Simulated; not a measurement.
# RuO+ (doublet): inputs that go wrong

2 inputs are run for RuO+ (doublet) as typed; the log has to tell whether the result can be used and what must change.

Method: the settings change from run to run; program: unnamed code, Gaussian basis.

22 further runs of the same task are left out: 4 for a known fault of the program, 5 that didn't finish, 13 set aside as unsound or not needed.

## (1) The geometry

The geometry is a PBE0/def2-TZVP stationary point (not a proven minimum) of the parent state, kept for this charge and spin. No spin-orbit coupling is included. Elements past krypton take def2 core potentials.

2 atoms, charge 1, spin multiplicity 2.

Atoms are counted from 1 here; the program's logs count them from 0.

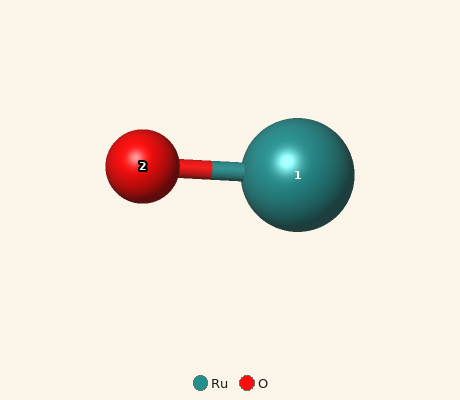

The structure; ruthenium teal, oxygen red; atoms are numbered from 1 in the order of the file.

## (2) Input 1

Input file in.yaml:

```yaml
crystal:
  periodic: [false, false, false]
  atoms:
    - {symbol: Ru, position_ang: [0.000000, 0.000000, 0.000000]}
    - {symbol: O, position_ang: [0.000000, 0.000000, 1.666400]}
basis:
  gaussian: {orbitals: def2-SVP}
total_charge: 1
magnetization: {spin_polarized: false, initial_magnetization: 1}
correlation: {active_space: {window: {electrons: 3, orbitals: 3}, states: [{multiplicity: 2, irrep: T2g, weights: [1]}]}}
```

On the command line:

```console
> dft run in.yaml --threads 1 --pin off --events-out ev --progress --plain --max-ram 2393MiB
```

Standard output:

```text
Functional definition: HF
  name "HF"
  cite "Fock, Z. Phys. 61, 126 (1930) doi:10.1007/BF01340294"
  parent pbe
  exchange = exact_x
  correlation = 0
784 factors; integrals over basis functions are off by at most 1.1e-7 eV
mean field evaluation 1: about -4578.7528 eV, gradient 5.3e1 eV
mean field evaluation 2: about -4578.8728 eV, gradient 5.3e1 eV
mean field evaluation 4: about -4583.6828 eV, gradient 1.5e1 eV
mean field evaluation 8: about -4584.1931 eV, gradient 1.4e0 eV
mean field evaluation 16: about -4584.2409 eV, gradient 2.8e-4 eV
mean field evaluation 32: about -4584.2467 eV, gradient 9.1e-2 eV
mean field evaluation 64: about -4578.1785 eV, gradient 3.6e1 eV
mean field evaluation 96: about -4583.2295 eV, gradient 4.1e0 eV
mean field evaluation 128: about -4584.1281 eV, gradient 3.4e0 eV
mean field evaluation 160: about -4572.7613 eV, gradient 5.9e1 eV
mean field evaluation 192: about -4583.7019 eV, gradient 1.2e1 eV
mean field evaluation 224: about -4583.3510 eV, gradient 2.4e0 eV
mean field evaluation 256: about -4578.5680 eV, gradient 3.2e1 eV
mean field evaluation 288: about -4584.0817 eV, gradient 2.0e-2 eV
mean field evaluation 320: about -4584.2409 eV, gradient 5.6e-4 eV
mean field -4584.46592260 eV, -168.4760151929 hartree, gradient 2.0e-6 eV, S^2 0.750000; 22 other end points of the search recorded, 0 dependent functions left out
reference -4584.46592260 eV, -168.4760151929 hartree; 12, 11 occupied and 33, 34 virtual orbitals, 784 factors
Error: the irrep T2g is not accepted for these orbitals, which take A1, B1, B2, A2, or 1 to 4
```

Run time: 3.3 s. Hardware: 1 thread of Arm Neoverse V2, shared host.

**Diagnosis.** The run stopped with an error. The symmetry label isn't in the molecule's group. Fix: name an irrep that the log lists.

## (3) Input 2

Input file in.yaml:

```yaml
crystal:
  periodic: [false, false, false]
  atoms:
    - {symbol: Ru, position_ang: [0.000000, 0.000000, 0.000000]}
    - {symbol: O, position_ang: [0.000000, 0.000000, 1.666400]}
basis:
  gaussian: {orbitals: def2-SVP}
total_charge: 1
magnetization: {spin_polarized: false, initial_magnetization: 5}
hamiltonian: {xc: {name: PBE}}
correlation: {method: ccsd_t, electrons: valence}
output: {forces: true}
```

The command is unchanged.

Standard output, shortened:

```text
Functional definition: PBE
  name "PBE"
  cite "Perdew, Burke & Ernzerhof, Phys. Rev. Lett. 77, 3865 (1996) doi:10.1103/PhysRevLett.77.3865"
  parent pbe
[...]
462 factors; integrals over basis functions are off by at most 1.6e-3 eV
[...]
mean field -4614.52680135 eV, -169.5807321111 hartree, gradient 6.8e-6 eV, S^2 8.750000; 0 other end points of the search recorded, 0 dependent functions left out
[...]
1 core orbitals not correlated: weight in the atoms' cores, before any rotation towards them, 1.000 or more for the frozen orbitals, at most 0.000 for the correlated occupied ones
reference -4585.43412514 eV, -168.5115959798 hartree; 13, 8 occupied and 31, 36 virtual orbitals, 462 factors
second order -15.46052565 eV of doubles, -0.75493623 eV of singles
cycle   1  -12.67041422 eV  change     3.5e0 eV  update   2.5e-1
[...]
cycle  15  -14.04119413 eV  change   -6.0e-6 eV  update   1.1e-6
perturbative correction -0.66206794 eV, -0.0243305482 hartree
[...]
Total energy: -4600.13738721 eV, -169.0519308950 hartree
Atom 0 at     0.000000     0.000000     0.000000 Å, force     0.000000     0.000000    -3.380410 eV/Å
Atom 1 at     0.000000     0.000000     1.666400 Å, force    -0.000000     0.000000     3.380410 eV/Å
Dipole moment:     0.000000    -0.000000    -0.782994 e Å
```

Wall time 14 s (1 thread of Arm Neoverse V2, shared host).

Diagnosis: The run converged, which proves nothing about the input. Far too many unpaired electrons are asked for. Its energy belongs to the state of multiplicity 6, not to the doublet that was meant. Fix: set initial_magnetization to that of the wanted state.

## (4) How the runs ended

| input | level | ended | cause | time |
| --- | --- | --- | --- | --- |
| 1 | CASSCF(3,3)/def2-SVP | stopped by an error | the symmetry label isn't in the molecule's group | 3.3 s |
| 2 | CCSD(T)/def2-SVP | converged | far too many unpaired electrons are asked for | 14 s |

1 stopped by an error, 1 converged. The input that converges on a wrong geometry or spin is the dangerous one: no error points at it, so geometry and ⟨S²⟩ have to be checked.
